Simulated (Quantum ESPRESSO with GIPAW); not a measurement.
# Atoms in CdMoO₄

CdMoO₄ in the tetragonal space group I4₁/a, a = 5.150 Å and c = 11.069 Å. The picture shows the structure after relaxing cell and atoms with PBEsol in Quantum ESPRESSO with GIPAW.

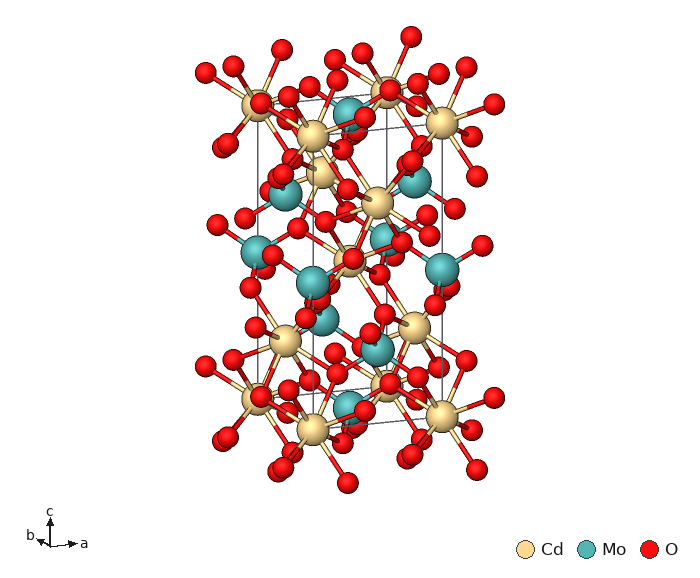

Thin lines mark the conventional cell. Atoms beyond the cell are drawn where they complete the neighbours of those inside.

Around each Cd lie eight O, 2.38–2.40 Å away. Each Mo has four O neighbours, 1.79 Å away, at the corners of a tetrahedron. No two MoO₄ tetrahedra have an atom in common. Each O is bound to two Cd and one Mo. The bonds link all atoms into one three-dimensional net.

The conventional cell holds 4 formula units in 293.5 Å³, which makes a density of 6.16 g/cm³.

Measured cost: 57 min on 4 MPI ranks of Arm Neoverse V1, shared host (Quantum ESPRESSO's pw.x, cell relaxation, PBEsol, CdMoO4, 12 atoms, k-mesh 4×4×4, cutoff 55 Ry).

[This study's Quantum ESPRESSO runs used a patched development version (8.0dev).]
